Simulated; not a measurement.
## Magnetic state of hypothetical GdGe2Os2 from several starts

Does hypothetical GdGe2Os2 prefer parallel or opposed moments?

Program: an electronic-structure code. Level of theory: PBE with U = 6 eV on Gd f; plane-wave spin-polarised DFT, collinear, default PAW files, relaxation of atoms and cell. Results are calculated unless marked as measured.

## Step 1: The starting structure

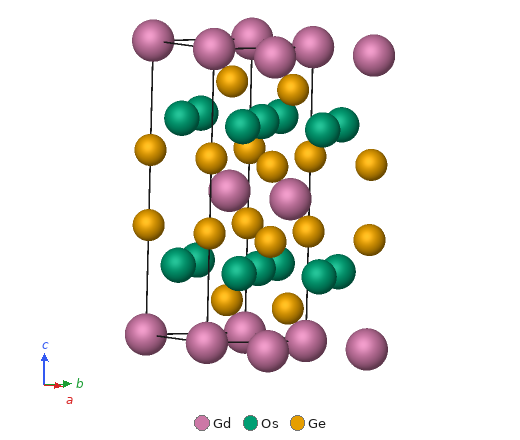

The starting structure, seen slightly off an axis (gadolinium pink, osmium teal, germanium orange). 2×1×1 cells are drawn. This picture shows the conventional cell, with its axes. Some periodic images of atoms are drawn too.

Structure file:

```cif
data_structure
_symmetry_space_group_name_H-M 'P 1'
_symmetry_Int_Tables_number 1
_cell_length_a 5.8321
_cell_length_b 5.8321
_cell_length_c 5.8321
_cell_angle_alpha 139.689
_cell_angle_beta 139.689
_cell_angle_gamma 58.326
_cell_volume 82.27
loop_
_atom_site_label
_atom_site_type_symbol
_atom_site_fract_x
_atom_site_fract_y
_atom_site_fract_z
_atom_site_occupancy
Gd1 Gd 0.00000 0.00000 0.00000 1
Os2 Os 0.25000 0.75000 0.50000 1
Os3 Os 0.75000 0.25000 0.50000 1
Ge4 Ge 0.62784 0.62784 0.00000 1
Ge5 Ge 0.37216 0.37216 0.00000 1
```

## Step 2: Coarse relaxation

Lattice and positions are set free, within the symmetry that the program keeps.

The input, input.yaml:

```yaml
crystal:
  lattice:
    - [-2.009577, 2.009577, 5.092777]
    - [2.009577, -2.009577, 5.092777]
    - [2.009577, 2.009577, -5.092777]
  atoms:
    - { symbol: Gd, position: [0.0, 0.0, 0.0], spin: 7.0 }
    - { symbol: Os, position: [0.25, 0.75, 0.5] }
    - { symbol: Os, position: [0.75, 0.25, 0.5] }
    - { symbol: Ge, position: [0.62783565, 0.62783565, 0.0] }
    - { symbol: Ge, position: [0.37216435, 0.37216435, 0.0] }
magnetization:
  spin_polarized: true
kpoints:
  mp_grid: { grid: [10, 10, 10] }
hamiltonian:
  xc: pbe
  hubbard: { sites: [{ species: Gd, l: f, u_eff: 6.0 }] }
scf:
  occupations: { method: fermi_dirac, width: 0.05 }
  lower_state_search: "off"
relax:
  adjacent_minimum: "off"
  f_tol: 0.05
  max_steps: 40
  cell: { stress_tol: 0.5 }
```

Launch:

```console
> dft run input.yaml --threads 2 --pin off --max-ram 5120MiB --backend cpu --events-out ev --progress --plain --runs-dir out
```

Numbers of over 12 decimals in the logs are rounded to 6 here.

The log of the run:

```text
basis.fft_grid_basis auto: the FFT boxes are laid along the combinations [[1, 0, 1], [0, 1, 1], [0, 0, 1]] of the cell's own vectors, 4.019, 4.019 and 5.832 Å long. The dense box has 27×27×40 points. Along the cell's own vectors, as sized, it would have 40×40×40, 2.19 times as many. Of the 16 symmetry operations that the crystal satisfies within crystal.symmetry.tolerance (time reversal apart; of a slab, those that k [...]
Gd: projections on atomic orbitals take those of the free atom [Kr 4d10] 4f7 5s2 5p6 5d1 6s2, of charge +0.00 (hamiltonian.pseudopotentials.projection_atoms); the dataset's partial waves leave at most 2.5e-4 of an orbital's norm unspanned inside its sphere
Os: projections on atomic orbitals take those of the free atom [Kr 4d10 4f14] 5s2 5p6 5d6 6s2, of charge +0.00 (hamiltonian.pseudopotentials.projection_atoms); the dataset's partial waves leave at most 7.8e-5 of an orbital's norm unspanned inside its sphere
Ge: projections on atomic orbitals take those of the free atom [Ar] 3d10 4s2 4p2, of charge +0.00 (hamiltonian.pseudopotentials.projection_atoms); the dataset's partial waves leave at most 1.2e-6 of an orbital's norm unspanned inside its sphere
Engine: dft, aarch64-unknown-linux-gnu
Pseudopotentials: kind: paw
Pseudopotential: Gd, paw, valence charge 18, recommended cutoff 420 eV (normal), Gd.paw
Pseudopotential: Os, paw, valence charge 16, recommended cutoff 420 eV (normal), Os.paw
Pseudopotential: Ge, paw, valence charge 14, recommended cutoff 420 eV (normal), Ge.paw
Functional definition: PBE
  parameter kappa = 0.804
  parameter beta = 0.066725
  exchange = pbe_x(kappa = kappa, mu = beta*pi^2/3)
  correlation = pbe_c(beta = beta)
Crystal: 5 atoms, lattice volume = 82.267 Å³
Basis set: ecut = 420 eV, 1621 PW (Γ), FFT grids on a1+a3, a2+a3, a3, exchange–correlation on 54×54×80 points (8 copies of the dense FFT grid, shifted against one another)
Bands: 51, of which v1, the nominal top of the filled ones, is band 39 counted from 1 (38 counted from 0)
Symmetry: 16 space group operations
Space group: I4/mmm (ITA 139), of the structure as read, at distance tolerance 4.3e-5 Å
Magnetic group: BNS 139.531 (UNI 1191), of the structure as read, at distance tolerance 4.3e-5 Å
k-points: 102 of 1000
Non-local potential: Gd, projectors of the file, l = 0: 3, l = 1: 2, l = 2: 2, l = 3: 3
Non-local potential: Os, projectors of the file, l = 0: 3, l = 1: 2, l = 2: 2, l = 3: 1
Non-local potential: Ge, projectors of the file, l = 0: 2, l = 1: 2, l = 2: 3, l = 3: 1
PAW form: soft (Blöchl's): semilocal exchange-correlation on the pseudo side does not see the compensation charge
PAW one-centre angular grid: Gd, 590 points (default); XC on 64 Gauss nodes
PAW one-centre angular grid: Os, 590 points (default); XC on 64 Gauss nodes
PAW one-centre angular grid: Ge, 590 points (default); XC on 64 Gauss nodes
Initial density: superposition of atomic densities (chi_scale 0.1, normalization cell, long waves kept (reshape's long-wave potential 0.00 eV rms))
Starting moments: Σ|m| = 7 μB on 1 of 5 sites
Initial wavefunctions: pseudopotential atomic-orbital guess
Functional: x = pbe(κ = 0.804, μ = 0.219515), c = pbe(β = 0.066725)
SCF iter   1: F=—  HF=-40689.639413 eV  |F-HF|=—  |Δ(HF+E_count)|=         —  Δρ=1.84e-1 (↑1.60e-1 ↓1.84e-1)  dr2=2.77e0  dr2_m=2.18e1  M=7.434 μB ∫|m|=7.725 μB  β_m=1.00  ethr=3.10e-3  ⟨swp⟩=6.1  Hψ=34628  notcnv=0  defer=3
preconditioner: auto → Kerker (q_TF=auto, 2.704 Å⁻¹)  [metal: Δε(μ)=0.003 eV  Ē_g=15.220 eV  σ=0.050 eV  W_gap=0.01  n_scr=32 (ndim 8)  ℏωp=31.7 eV  f_vac=0.000  D(μ)=3.01/eV (n_scr^D=32)]
spin=Collinear: Kerker preconditioning applied to the charge; magnetization (m = ρ↑ − ρ↓) channel mixes plain (no charge-response kernel on spin).
[...]
relax step   2: F+E_penalty+E_count = -40692.90772194 eV  Δ(F+E_penalty+E_count) = -7.618e-1 eV  max|allowed force component| = 1.761e-2 eV/Å  Δτ_max = 0.0215 Å  P = -1.088 GPa  Ω = 91.858 Å³  energy of the carried Pulay correction = -3.828e-3 eV  (8 SCF iters, dr2 threshold 5.00e-7 eV, accepted)
[...]
relax step   4: F+E_penalty+E_count = -40692.93312868 eV  Δ(F+E_penalty+E_count) = -1.227e-3 eV  max|allowed force component| = 1.135e-2 eV/Å  Δτ_max = 0.0076 Å  P = -0.141 GPa  Ω = 91.287 Å³  energy of the carried Pulay correction = -3.612e-3 eV  (6 SCF iters, dr2 threshold 5.00e-7 eV, accepted)
[...]
relax step   5: F+E_penalty+E_count = -40692.93852111 eV  Δ(F+E_penalty+E_count) = -5.392e-3 eV  max|allowed force component| = 1.208e-2 eV/Å  Δτ_max = 0.0000 Å  P = -0.063 GPa  Ω = 91.287 Å³  stress off target by 2.12e-1 GPa  SCF on the basis re-selected at this cell (its energy is not comparable with the rows above)  (7 SCF iters)
basis re-selected at this cell: Δ(F+E_penalty+E_count) = -5.392e-3 eV, ΔP = +0.079 GPa vs the last step (what re-selecting the basis moved, of the pressure what is left beyond the Pulay correction that the steps carried, after the strain that the cell walked since its last selection, with what the two solves' SCF thresholds leave and, on support functions, any second-order correction that the steps lacked; it is no measure of the basis error at this ecutwfc). The dense FFT grid was sized anew with the basis: this SCF ran on 30×30×40 points, the steps before it on 27×27×40, so part of this shift can come from that change (see relax.cell in the input reference). [rest of the remark cut]
SCF converged after 7 iterations
Magnetization: 7.1923 μB (42.5962 up, 35.4038 down)
Absolute magnetization: 7.3489 μB (∫|ρ↑−ρ↓|, with the PAW one-centre terms)
Spin contamination: 0.0492 ħ² per cell (⟨S²⟩ above its minimum at these occupations)
Per-site moments (μB) at R_I (Å): [(7.117854, 1.347615), (-0.022190, 1.016299), (-0.022190, 1.016299), (-0.00710072, 1.016299), (-0.00710072, 1.016299)]
Free energy (F): -40692.938521 eV
Harris-Foulkes:  -40692.938521 eV  (|F-HF|=2.29e-9)
Internal energy: -40692.915424 eV  (E = F + TS)
E sigma→0 (E₀):  -40692.926973 eV
Entropy (-TS):   -0.023097 eV (-4.619 meV/atom)
Fermi energy:    16.736654 eV
--- Per-component energies (eV) ---
  E_band       = -431.961154
  E_kinetic    = 1759.774918
  E_local      = -8317.051424  (includes V_loc(G=0)·N_el)
  E_nonlocal   = 1121.071516
  E_hartree    = 3565.973677
  E_xc         = -921.122273
  E_vxc        = -954.675326  (∫ρ·V_xc dr)
  E_hubbard    = 0.083072  (on-site DFT+U / exact-exchange correction)
  E_vhub       = -20.897965  (the Hubbard potential's part of the band-sum identity)
  E_paw        = -28514.354216  (= ΣΔE_a)
  E_vpaw       = -1152.133684  (= ΣTr[D̂ρ^β])
  E_aug_tail   = 0.000524  (compensation charges beyond the density's cutoff)
  E_ewald      = -9387.291217
  E_smearing   = -0.023097  (= −TS)
  E_closure    = 0.000000  (closes the sum)
  Σ components = -40692.938521   (vs F -40692.938521, Δ=0.00e0)
--- Forces (eV/Å), atoms counted from 1 ---
  atom   1  Gd     0.00000000     0.00000000    -0.00000000
  atom   2  Os     0.00000000    -0.00000000     0.00000000
  atom   3  Os     0.00000000    -0.00000000     0.00000000
  atom   4  Ge    -0.00000000     0.00000000     0.01208475
  atom   5  Ge    -0.00000000     0.00000000    -0.01208475
  max |Σ_I F_I| component: 1.04e-17 eV/Å
--- Stress (GPa, compression-positive) ---
        0.012136       0.000000       0.000000
        0.000000       0.012136      -0.000000
        0.000000       0.000000      -0.212055
  P = ⅓ Tr σ = -0.0626 GPa (-0.626 kbar)
Occupation matrices written to <dir>
--- Relaxed structure (4 steps of the walk, 4 accepted, 1 SCFs on fresh bases) ---
  F+E_penalty+E_count = -40692.93852111 eV   max|allowed force component| = 1.208e-2 eV/Å   (the final SCF, on the basis selected at the relaxed cell)
  cell:  # Å, volume = 91.2873 Å³
    - [-2.125408, 2.125408, 5.052027]
    - [2.125408, -2.125408, 5.052027]
    - [2.125408, 2.125408, -5.052027]
  atoms:
    - { symbol: Gd, position: [1.2773410331756183e-19, 1.2773410331756183e-19, 0] }
    - { symbol: Os, position: [0.25, 0.75, 0.5] }
    - { symbol: Os, position: [0.75, 0.25, 0.5] }
    - { symbol: Ge, position: [0.626674, 0.626674, 0] }
    - { symbol: Ge, position: [0.373326, 0.373326, 0] }
```

Elapsed: 2.1 min, on 2 threads of Arm Neoverse V2, shared host; peak memory 1.2 GiB.

The steps of the relaxation:

```
step  energy less that of the first step (eV)  largest force component (eV/Å)  pressure (GPa)  volume (Å³)
   1                                   0.0000                          2.2930           24.72        82.27
   2                                  -0.7618                          0.0176           -1.09        91.86
   3                                  -0.7860                          0.0910           -0.03        91.11
   4                                  -0.7872                          0.0113           -0.14        91.29
  5*                                  -0.7926                          0.0121           -0.06        91.29
```

Relaxation steps marked * repeat the geometry before them on a plane-wave basis chosen anew for their cell, so energy and pressure can jump there.

The run keeps the 16 symmetry operations that it works with, so distortions that break them were not tested.

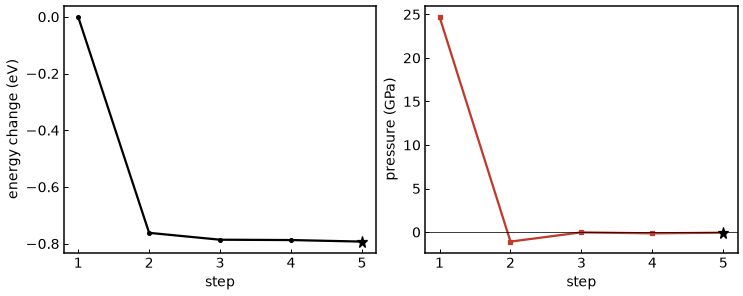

Energy and pressure along the relaxation. Stars mark steps on a basis chosen anew.

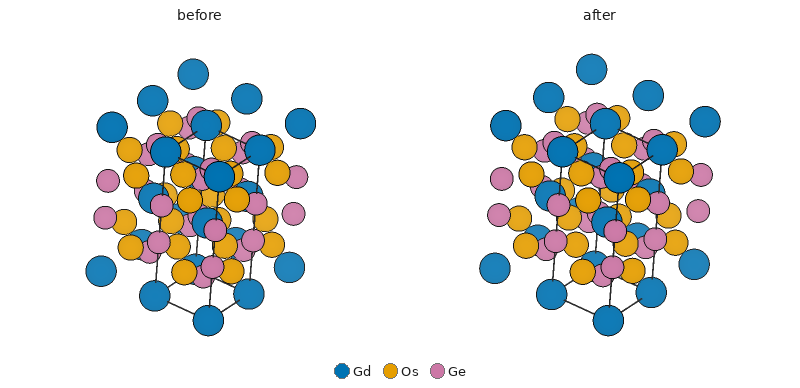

The structure before and after the relaxation, drawn at the same scale.

```
conventional cell, symmetrised  before   after   change
                         a (Å)   4.019   4.251   +5.8 %
                         b (Å)   4.019   4.251   +5.8 %
                         c (Å)  10.186  10.104   -0.8 %
              volume (Å³/atom)   16.45   18.26  +11.0 %
```

The atoms that moved most (Å, as changes of fractional coordinates times the final cell):

```
atom     dx     dy      dz  length
 Ge4  0.000  0.000  -0.012   0.012
 Ge5  0.000  0.000   0.012   0.012
```

The relaxation ends with a largest force component of 0.012 eV/Å and a pressure of -0.06 GPa.

## Step 3: Relaxation

This relaxation starts from the cell in which the run before ended, with a plane-wave basis chosen for that cell.

input.yaml, the sections that differ from step 2:

```yaml
crystal:
  lattice:
    - [-2.12540783, 2.12540783, 5.05202718]
    - [2.12540783, -2.12540783, 5.05202718]
    - [2.12540783, 2.12540783, -5.05202718]
  atoms:
    - { symbol: Gd, position: [0.0, 0.0, 0.0], spin: 7.0 }
    - { symbol: Os, position: [0.25, 0.75, 0.5] }
    - { symbol: Os, position: [0.75, 0.25, 0.5] }
    - { symbol: Ge, position: [0.6266745, 0.6266745, 0.0] }
    - { symbol: Ge, position: [0.3733255, 0.3733255, 0.0] }
kpoints:
  mp_grid: { grid: [14, 14, 14] }
relax:
  adjacent_minimum: "off"
  f_tol: 0.01
  max_steps: 60
  cell: {}
# magnetization, hamiltonian, scf: as in step 2
```

The log of the run:

```text
[...]
Crystal: 5 atoms, lattice volume = 91.287 Å³
Basis set: ecut = 420 eV, 1753 PW (Γ), exchange–correlation on 80×80×80 points (8 copies of the dense FFT grid, shifted against one another)
Bands: 51, of which v1, the nominal top of the filled ones, is band 39 counted from 1 (38 counted from 0)
Symmetry: 16 space group operations
[...]
k-points: 244 of 2744
[...]
Starting moments: Σ|m| = 7 μB on 1 of 5 sites
[...]
SCF iter   1: F=—  HF=-40690.428229 eV  |F-HF|=—  |Δ(HF+E_count)|=         —  Δρ=1.74e-1 (↑1.53e-1 ↓1.74e-1)  dr2=2.64e0  dr2_m=2.19e1  M=7.479 μB ∫|m|=7.794 μB  β_m=1.00  ethr=3.10e-3  ⟨swp⟩=6.2  Hψ=81519  notcnv=0  defer=4
[...]
SCF iter  15: F=-40692.937159 eV  HF=-40692.937159 eV  |F-HF|=4.71e-8  |Δ(HF+E_count)|=   3.27e-7  Δρ=7.00e-6 (↑7.00e-6 ↓3.62e-6)  dr2=9.18e-8  dr2_m=1.48e-8  M=7.177 μB ∫|m|=7.351 μB  ethr=1.28e-10  ⟨swp⟩=4.8  Hψ=86485  notcnv=0
SCF 1 converged in 15 iterations: F = -40692.937159 eV  dr2 = 9.18e-8
[...]
relax step   1: F+E_penalty+E_count = -40692.93715940 eV  Δ(F+E_penalty+E_count) = +0.000e0 eV  max|allowed force component| = 1.040e-2 eV/Å  Δτ_max = 0.0000 Å  P = -0.051 GPa  Ω = 91.287 Å³  (15 SCF iters, dr2 threshold 1.00e-7 eV, accepted)
[...]
relax step   2: F+E_penalty+E_count = -40692.93730457 eV  Δ(F+E_penalty+E_count) = -1.452e-4 eV  max|allowed force component| = 5.267e-3 eV/Å  Δτ_max = 0.0014 Å  P = +0.008 GPa  Ω = 91.267 Å³  energy of the carried Pulay correction = +7.055e-6 eV  (6 SCF iters, dr2 threshold 1.07e-7 eV, accepted)
[...]
relax step   3: F+E_penalty+E_count = -40692.93730183 eV  Δ(F+E_penalty+E_count) = +2.742e-6 eV  max|allowed force component| = 5.225e-3 eV/Å  Δτ_max = 0.0000 Å  P = +0.008 GPa  Ω = 91.267 Å³  stress off target by 1.15e-2 GPa  SCF on the basis re-selected at this cell (its energy is not comparable with the rows above)  (6 SCF iters)
basis re-selected at this cell: Δ(F+E_penalty+E_count) = +2.742e-6 eV, ΔP = -0.000 GPa vs the last step (what re-selecting the basis moved, of the pressure what is left beyond the Pulay correction that the steps carried, after the strain that the cell walked since its last selection, with what the two solves' SCF thresholds leave and, on support functions, any second-order correction that the steps lacked; it is no m [...]
SCF converged after 6 iterations
Magnetization: 7.1775 μB (42.5888 up, 35.4112 down)
Absolute magnetization: 7.3498 μB (∫|ρ↑−ρ↓|, with the PAW one-centre terms)
[...]
Per-site moments (μB) at R_I (Å): [(7.116141, 1.348350), (-0.026209, 1.016127), (-0.026209, 1.016127), (-0.00698415, 1.016127), (-0.00698415, 1.016127)]
Free energy (F): -40692.937302 eV
[...]
Internal energy: -40692.912975 eV  (E = F + TS)
E sigma→0 (E₀):  -40692.925138 eV
Entropy (-TS):   -0.024327 eV (-4.865 meV/atom)
Fermi energy:    16.739181 eV
[...]
--- Forces (eV/Å), atoms counted from 1 ---
  atom   1  Gd    -0.00000000    -0.00000000    -0.00000000
  atom   2  Os    -0.00000000    -0.00000000     0.00000000
  atom   3  Os     0.00000000    -0.00000000     0.00000000
  atom   4  Ge     0.00000000    -0.00000000     0.00522460
  atom   5  Ge     0.00000000    -0.00000000    -0.00522460
  max |Σ_I F_I| component: 3.25e-17 eV/Å
--- Stress (GPa, compression-positive) ---
        0.011475      -0.000000      -0.000000
       -0.000000       0.011475       0.000000
       -0.000000       0.000000       0.002419
  P = ⅓ Tr σ = 0.0085 GPa (0.085 kbar)
Occupation matrices written to <dir>
--- Relaxed structure (2 steps of the walk, 2 accepted, 1 SCFs on fresh bases) ---
[...]
cell:  # Å, volume = 91.2668 Å³
    - [-2.127023, 2.127023, 5.043225]
    - [2.127023, -2.127023, 5.043225]
    - [2.127023, 2.127023, -5.043225]
  atoms:
    - { symbol: Gd, position: [0, 0, 0] }
    - { symbol: Os, position: [0.250000, 0.750000, 0.500000] }
    - { symbol: Os, position: [0.750000, 0.250000, 0.500000] }
    - { symbol: Ge, position: [0.626815, 0.626815, 0] }
    - { symbol: Ge, position: [0.373185, 0.373185, 0] }
```

It took 3.5 min on 2 threads; peak memory 2.3 GiB.

Step by step:

```
step  energy less that of the first step (eV)  largest force component (eV/Å)  pressure (GPa)  volume (Å³)
   1                                   0.0000                          0.0104           -0.05        91.29
   2                                  -0.0001                          0.0053            0.01        91.27
  3*                                  -0.0001                          0.0052            0.01        91.27
```

Relaxation steps marked * repeat the geometry before them on a plane-wave basis chosen anew for their cell, so energy and pressure can jump there.

The run keeps the 16 symmetry operations that it works with, so distortions that break them were not tested.

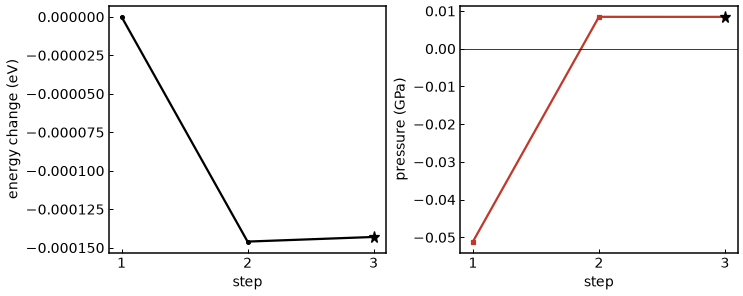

Energy and pressure along the relaxation. Stars mark steps on a basis chosen anew.

```
conventional cell, symmetrised  before   after  change
                         a (Å)   4.251   4.254  +0.1 %
                         b (Å)   4.251   4.254  +0.1 %
                         c (Å)  10.104  10.086  -0.2 %
              volume (Å³/atom)   18.26   18.25  -0.0 %
```

Final coordinates:

```xyz
5
Lattice="-2.1270 2.1270 5.0432 2.1270 -2.1270 5.0432 2.1270 2.1270 -5.0432" Properties=species:S:1:pos:R:3 pbc="T T T"
Gd    0.0000    0.0000    0.0000
Os    2.1270    0.0000    2.5216
Os    0.0000    2.1270    2.5216
Ge    0.0000    0.0000    6.3223
Ge    0.0000    0.0000    3.7641
```

The cell shrank by 0.0 % in volume.

(Part 1 of 2 ends here.)

[Logs and program files are shortened in this print: banners, set-up blocks, solver, clock and traceback lines can be left out without a mark of their own.]

[Logs are printed without paths, hosts, clocks, repeated set-up lines and the standing remarks that a program may print on its own settings, such as how far it seeks lower states.]

[Hosts, paths, dates, database ids (printed as entryN), source tags and the programs' standing remarks are cut or masked in the printed files.]

[Where a cell is said to come from a database of computed structures, the database is the Materials Project.]
